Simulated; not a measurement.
# Atoms in Ta₂Cd₂O₇

Ta₂Cd₂O₇ in the cubic space group Fd3̄m; a = 10.437 Å. This is the relaxed structure, by PBE with D3(BJ) dispersion.

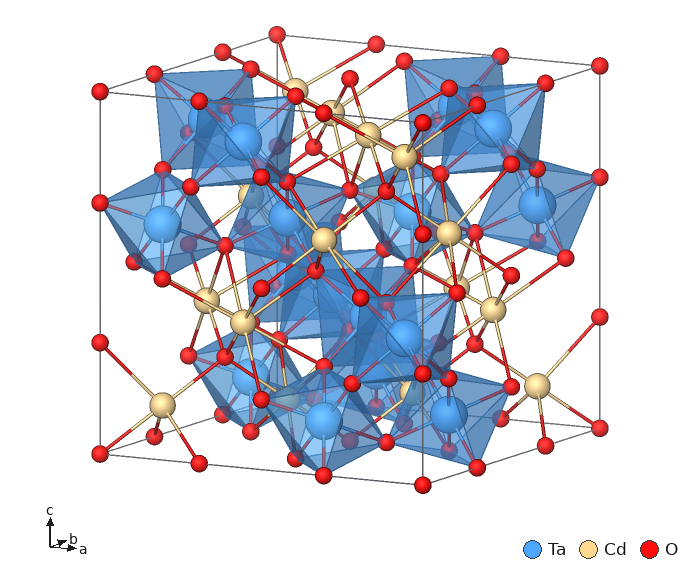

The Ta atoms sit inside the shaded polyhedra. The frame is the conventional cell.

Around each Ta lie six O, at the corners of an octahedron, 1.98 Å away. Around each Cd lie eight O, two at 2.26 Å and six at 2.65 Å. The TaO₆ octahedra share corners with one another. Taken together, the bonds run through the whole crystal in three dimensions.

The conventional cell holds 8 formula units in 1136.9 Å³, which makes a density of 8.16 g/cm³.

The run (cell relaxation, PBE+D3(BJ), Ta2Cd2O7, 22 atoms, k-mesh 4×4×4, cutoff 420 eV) took 27 s on 8 threads of Arm Neoverse V2, shared host.
